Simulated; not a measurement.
# Bilayer GaS in a field along the normal: induced dipole (PBEsol)

A gate puts a field across bilayer GaS. How large is the induced dipole, and what happens to the gap?

All values are computed: unnamed code, PBEsol, plane waves, no spin–orbit coupling; sawtooth field with a dipole correction, atoms held at their zero-field places, cell area 11.13 Å². The field is the one in the vacuum. Energy changes count from the zero-field run.

```
field (V/Å)  dipole (e·Å)  energy change (meV)  gap on the path (eV)
       0.05         0.039                 -1.0                  1.83
        0.1         0.077                 -3.9                  1.82
        0.2         0.154                -15.4                  1.77
        0.3             ?                    ?                     ?
        0.4         0.309                -61.7                  1.62
```

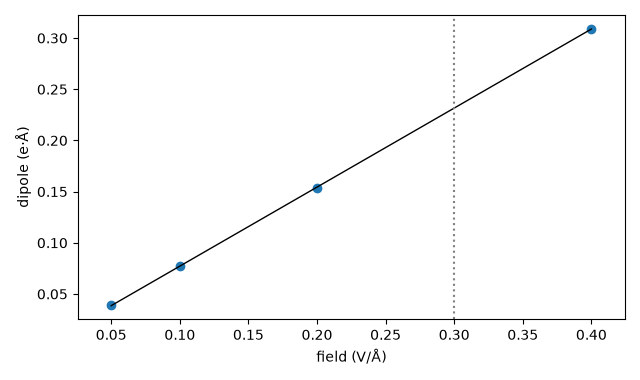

The shown rows (points), the fit (line) and the place of the withheld row (dotted).

**Fit.** A least-squares line through the shown values, as rounded, is dipole = 0.000 + 0.772 × field (V/Å); it misses them by 0.000 e·Å at most. The fit misses the rows by 0.000 e·Å on average, and their plain mean by 0.087 e·Å, so the fit does better. The slope is the electronic polarisability of the cell, α = 0.772 e·Å²/V. It also sets the energy, −αF²/2 for a sheet without a dipole of its own: -61.8 meV at 0.4 V/Å. From the weakest to the strongest field the gap on the path changes by -0.21 eV, since the field shifts the levels of one sheet against the other.

**The withheld row.** The prediction is 0.000 + 0.772 × (0.3) = 0.232 e·Å. The run gave dipole 0.231 e·Å, energy change -34.7 meV, gap on the path 1.70 eV. The miss in dipole is -0.001 e·Å, two units of the last digit or less. The mean of the shown rows would have missed by +0.086 e·Å.

Ions don't move, so the lattice part of the screening is missing; semilocal functionals overestimate polarisabilities somewhat.

Measured cost of this study's runs, whether or not they are used above (GaS, 8 atoms, cutoff 420 eV), all on 4 threads of Arm Neoverse V2, shared host:

| run | level | k-mesh | runs | wall time |
| --- | --- | --- | --- | --- |
| relaxation of atoms | PBEsol+D3(BJ) | 6×6×1 | 1 | 4.9 s |
| SCF, states at listed k-points and DOS | PBEsol | 12×12×1 | 1 | 11 s |
| SCF and bands | PBEsol | 12×12×1 | 5 | 25 to 31 s each |

[Logs are printed without paths, hosts, clocks, repeated set-up lines and the standing remarks that a program may print on its own settings, such as how far it seeks lower states.]
